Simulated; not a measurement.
# How the magnetic order of GdAl₂ melts

GdAl₂ (space group Fd3̄m, No. 227); a = 7.884 Å. Classical Heisenberg spins (432 of them), simulated by Monte Carlo with exchange couplings computed with PBEsol with a Hubbard term (U − J = 6.0 eV on Gd, a chosen value on which the result depends).

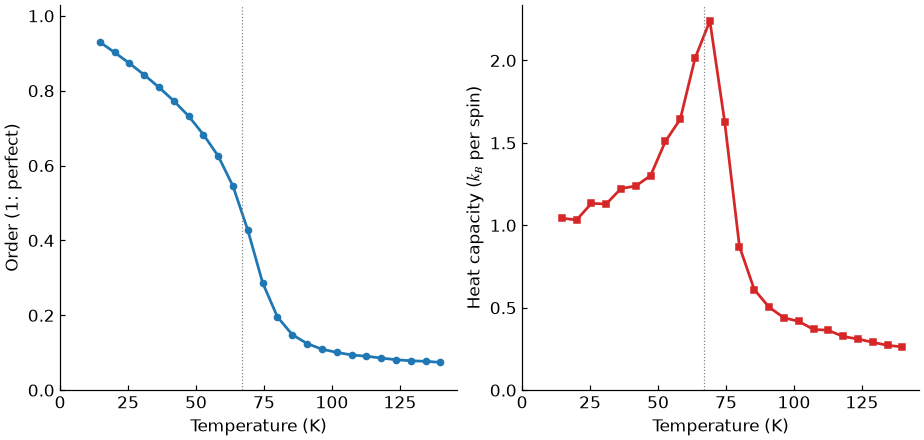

The heat capacity peaks near 67 K, where the ferromagnetic order breaks down; the grid of temperatures makes this uncertain by some 5 K. Mean-field theory with the same couplings puts the transition at 119 K, about 80 % higher, because it leaves out the fluctuations of neighbouring spins. Couplings and temperature belong to the order that was computed; the real material may order differently. Above the peak a little order remains because the simulated piece of crystal is finite, and the scatter of the points is statistical. Towards low temperature the heat capacity tends to one k_B per spin, not to zero: the spins are classical vectors.

The structure is taken as given: this run doesn't tell whether it is the form that the compound takes at room conditions.

Measured cost: 3.9 min on 4 threads of Arm Neoverse V2, shared host (SCF, exchange couplings and bands, from a saved state, PBEsol+U, spin-polarised, GdAl2, 6 atoms, k-mesh 8×8×8, cutoff 420 eV). The earlier runs whose files it reads are not counted.
